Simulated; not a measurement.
Run report: BaAu2, single-point calculation

System: BaAu2 (P6/mmm, 3 atoms in the cell).
Method: DFT PBE, scalar-relativistic, plane waves, PAW, no spin polarisation.

The structure derives from an entry of the Crystallography Open Database.

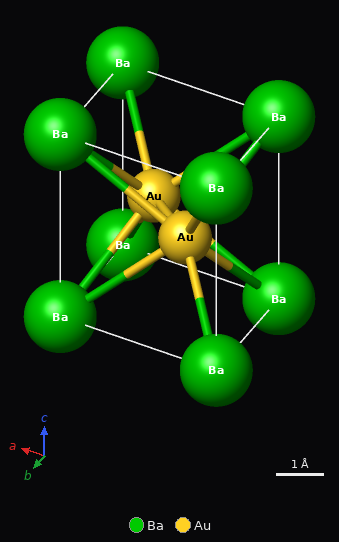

Figure 1. The structure (ball-and-stick view of the cell of the calculation, seen at an oblique angle).

### The input
```yaml
crystal:
  lattice:
    - [4.8040017148, 0.0, 0.0]
    - [-2.4020008574, 4.1603875249, 0.0]
    - [0.0, 0.0, 4.119]
  atoms:
    - { symbol: Ba, position: [0.0, 0.0, 0.0] }
    - { symbol: Au, position: [0.3333333333, 0.6666666667, 0.5] }
    - { symbol: Au, position: [0.6666666667, 0.3333333333, 0.5] }
basis:
  ecutwfc: 420
kpoints:
  mp_grid: { grid: [6, 6, 4] }
hamiltonian:
  xc: pbe
scf:
  occupations: { method: gaussian, width: 0.1 }
output:
  forces: true
  stress: true
  eigenvalues: true
```

Hardware: 1 thread of an x86-64 CPU, shared host.

Launched with:
```bash
dft run input.yaml --threads 1 --pin off --max-ram 1331MiB --backend cpu --events-out ev --progress --plain --runs-dir out
```

### What the program printed
```
Engine: dft, x86_64-unknown-linux-gnu
Pseudopotentials: kind: paw
Pseudopotential: Ba, paw, valence charge 10, recommended cutoff 420 eV (normal), Ba.paw
Pseudopotential: Au, paw, valence charge 19, recommended cutoff 420 eV (normal), Au.paw
Functional definition: PBE
  parameter kappa = 0.804
  parameter beta = 0.06672455060314922
  exchange = pbe_x(kappa = kappa, mu = beta*pi^2/3)
  correlation = pbe_c(beta = beta)
Crystal: 3 atoms, lattice volume = 82.324 Å³
Basis set: ecut = 420 eV, 1609 PW (Γ), exchange–correlation on 72×72×60 points (8 copies of the dense FFT grid, shifted against one another)
Bands: 29, of which v1, the nominal top of the filled ones, is band 24 counted from 1 (23 counted from 0)
Symmetry: 24 space group operations
Space group: P6/mmm (ITA 191), of the structure as read, at distance tolerance 4.4e-5 Å
k-points: 21 of 144
Non-local potential: Ba, projectors of the file, l = 0: 3, l = 1: 2, l = 2: 2, l = 3: 2
Non-local potential: Au, projectors of the file, l = 0: 3, l = 1: 2, l = 2: 2, l = 3: 1
PAW form: soft (Blöchl's): semilocal exchange-correlation on the pseudo side does not see the compensation charge
PAW one-centre angular grid: Ba, 194 points (default); XC on 64 Gauss nodes
PAW one-centre angular grid: Au, 590 points (default); XC on 64 Gauss nodes
Initial density: superposition of atomic densities (neutral atoms: chi_scale 0, normalization atom), corrected by the library's trained network
Initial wavefunctions: pseudopotential atomic-orbital guess
Functional: x = pbe(κ = 0.804, μ = 0.2195149727645171), c = pbe(β = 0.06672455060314922)
SCF iter   1: F=—  HF=-32250.429147 eV  |F-HF|=—  |Δ(HF+E_count)|=         —  Δρ=2.06e-3  dr2=7.95e-3  ethr=1.77e-3  ⟨swp⟩=7.8  Hψ=3033  notcnv=0
preconditioner: auto → Kerker (q_TF=auto, 2.494 Å⁻¹)  [metal: Δε(μ)=0.078 eV  Ē_g=8.575 eV  σ=0.100 eV  W_gap=0.37  n_scr=20 (ndim 8)  ℏωp=22.4 eV  f_vac=0.000  D(μ)=0.97/eV (n_scr^D=0)]
SCF iter   2: F=—  HF=-32250.427709 eV  |F-HF|=—  |Δ(HF+E_count)|=   1.44e-3  Δρ=1.47e-3  dr2=5.09e-3  ethr=1.66e-5  ⟨swp⟩=2.7  Hψ=1054  notcnv=0
SCF iter   3: F=—  HF=-32250.426605 eV  |F-HF|=—  |Δ(HF+E_count)|=   1.10e-3  Δρ=7.47e-4  dr2=9.56e-4  ethr=1.06e-5  ⟨swp⟩=2.0  Hψ=882  notcnv=0
SCF iter   4: F=—  HF=-32250.426415 eV  |F-HF|=—  |Δ(HF+E_count)|=   1.89e-4  Δρ=4.71e-4  dr2=2.37e-4  ethr=1.99e-6  ⟨swp⟩=2.2  Hψ=1029  notcnv=0
SCF iter   5: F=—  HF=-32250.426406 eV  |F-HF|=—  |Δ(HF+E_count)|=   9.11e-6  Δρ=1.20e-4  dr2=2.13e-5  ethr=4.93e-7  ⟨swp⟩=2.0  Hψ=934  notcnv=0
SCF iter   6: F=—  HF=-32250.426403 eV  |F-HF|=—  |Δ(HF+E_count)|=   3.30e-6  Δρ=3.04e-5  dr2=1.90e-6  ethr=4.43e-8  ⟨swp⟩=2.0  Hψ=1046  notcnv=0
SCF iter   7: F=—  HF=-32250.426403 eV  |F-HF|=—  |Δ(HF+E_count)|=   2.29e-8  Δρ=1.89e-5  dr2=6.24e-7  ethr=3.97e-9  ⟨swp⟩=2.0  Hψ=1033  notcnv=0
SCF iter   8: F=-32250.426403 eV  HF=-32250.426403 eV  |F-HF|=3.95e-8  |Δ(HF+E_count)|=   1.26e-7  Δρ=4.66e-6  dr2=4.86e-8  ethr=2.08e-10  ⟨swp⟩=7.4  Hψ=3286  notcnv=0
SCF 1 converged in 8 iterations: F = -32250.426403 eV  dr2 = 4.86e-8
  greatest PAW one-centre occupation: 1.000 electrons in one spin orbital (limit 2), on the Au atom at site 2 (counted from 0), in its partial waves of l = 0
```

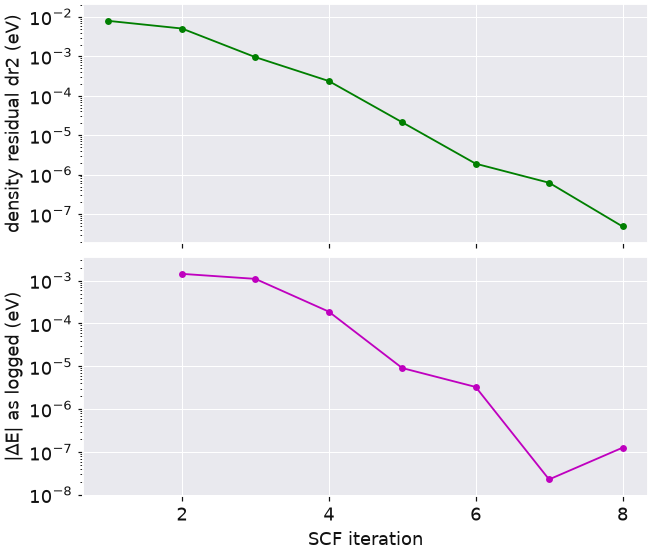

Figure 2. Convergence of the self-consistent field: density residual dr2 and size of the energy change against the SCF iteration. The residual falls at every step.

```
SCF converged after 8 iterations
Free energy (F): -32250.426403 eV
Harris-Foulkes:  -32250.426403 eV  (|F-HF|=3.95e-8)
Internal energy: -32250.421014 eV  (E = F + TS)
E sigma→0 (E₀):  -32250.423708 eV
Entropy (-TS):   -0.005389 eV (-1.796 meV/atom)
Fermi energy:    13.150252 eV
--- Per-component energies (eV) ---
  E_band       = -709.974935
  E_kinetic    = 1382.518627
  E_local      = -5672.227977  (includes V_loc(G=0)·N_el)
  E_nonlocal   = 202.292120
  E_hartree    = 2412.985281
  E_xc         = -626.059988
  E_vxc        = -688.465462  (∫ρ·V_xc dr)
  E_paw        = -24639.022218  (= ΣΔE_a)
  E_vpaw       = -760.048567  (= ΣTr[D̂ρ^β])
  E_aug_tail   = 0.002813  (compensation charges beyond the density's cutoff)
  E_ewald      = -5310.909673
  E_smearing   = -0.005389  (= −TS)
  E_closure    = -0.000000  (closes the sum)
  Σ components = -32250.426403   (vs F -32250.426403, Δ=0.00e0)
--- Forces (eV/Å), atoms counted from 1 ---
  atom   1  Ba     0.00000000     0.00000000     0.00000000
  atom   2  Au    -0.00000000    -0.00000000     0.00000000
  atom   3  Au     0.00000000     0.00000000     0.00000000
  max |Σ_I F_I| component: 4.63e-18 eV/Å
--- Stress (GPa, compression-positive) ---
        3.569608       0.000000       0.000000
        0.000000       3.569608       0.000000
        0.000000       0.000000       2.150073
  P = ⅓ Tr σ = 3.0964 GPa (30.964 kbar)
--- Band table (eV; the first three rows and the last of 21) ---
  k-point 0: bands = ["-92.4536", "-92.4425", "-43.9579", "-43.9579", "-43.8862", "-43.8620", "-43.8335", "-43.8335", "-14.8794", "-0.0948", "-0.0948", "0.0681", "6.1487", "8.0208", "8.4659", "8.4659", "8.5136", "8.5136", "8.9348", "8.9348", "9.2664", "9.5578", "9.5578", "14.0452", "14.0452", "14.8314", "15.9235", "16.7604", "18.0245"]
  k-point 1: bands = ["-92.4536", "-92.4425", "-43.9579", "-43.9579", "-43.8866", "-43.8624", "-43.8335", "-43.8335", "-14.8575", "-0.3033", "-0.0586", "-0.0586", "6.7344", "8.2569", "8.2569", "8.4772", "8.5545", "8.5545", "8.7018", "8.7018", "9.5516", "9.6704", "9.6704", "13.6385", "14.8846", "14.8846", "16.2154", "16.5837", "17.0341"]
  k-point 2: bands = ["-92.4536", "-92.4424", "-43.9579", "-43.9579", "-43.8870", "-43.8627", "-43.8335", "-43.8335", "-14.8354", "-0.6297", "-0.0217", "-0.0217", "7.2378", "8.0973", "8.0973", "8.5145", "8.5145", "8.5647", "8.5647", "9.6745", "9.7353", "9.7353", "9.8703", "11.2421", "16.5025", "16.5025", "16.9085", "16.9085", "16.9262"]
  k-point 20: bands = ["-92.4480", "-92.4480", "-43.9700", "-43.8959", "-43.8959", "-43.8749", "-43.8749", "-43.8213", "-14.8242", "-0.4903", "-0.1763", "-0.1763", "7.5657", "7.7421", "7.7421", "7.9717", "8.9795", "8.9795", "9.6180", "9.6180", "9.8858", "10.1560", "10.1560", "10.7772", "13.8631", "13.8631", "14.5248", "18.1646", "18.7504"]
```

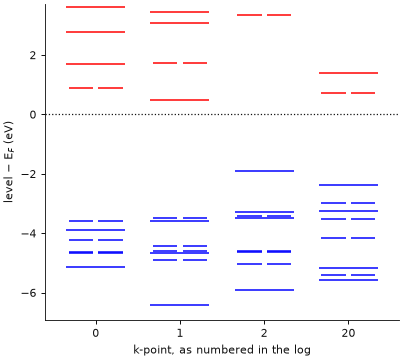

Figure 3. Kohn–Sham levels near the Fermi level (dotted) at the few k-points that the log prints; levels within 0.02 eV of each other stand side by side. The system is metallic on the full mesh.

### Summary

```json
{"quantity": "outcome", "value": "converged"}
{"quantity": "space group (tolerance 0.01 Å)", "value": "P6/mmm (191)"}
{"quantity": "electrons treated", "value": "48"}
{"quantity": "free energy", "value": "−32250.4264 eV"}
{"quantity": "Fermi energy", "value": "13.150 eV"}
{"quantity": "gap on the k-point mesh", "value": "none (metallic)"}
{"quantity": "pressure", "value": "3.10 GPa"}
{"quantity": "largest force (length of the vector)", "value": "under 0.001 eV/Å"}
{"quantity": "wall time", "value": "1.9 s"}
{"quantity": "peak memory", "value": "0.48 GiB"}
```

### Notes

Spin–orbit coupling is left out, which matters for Au.
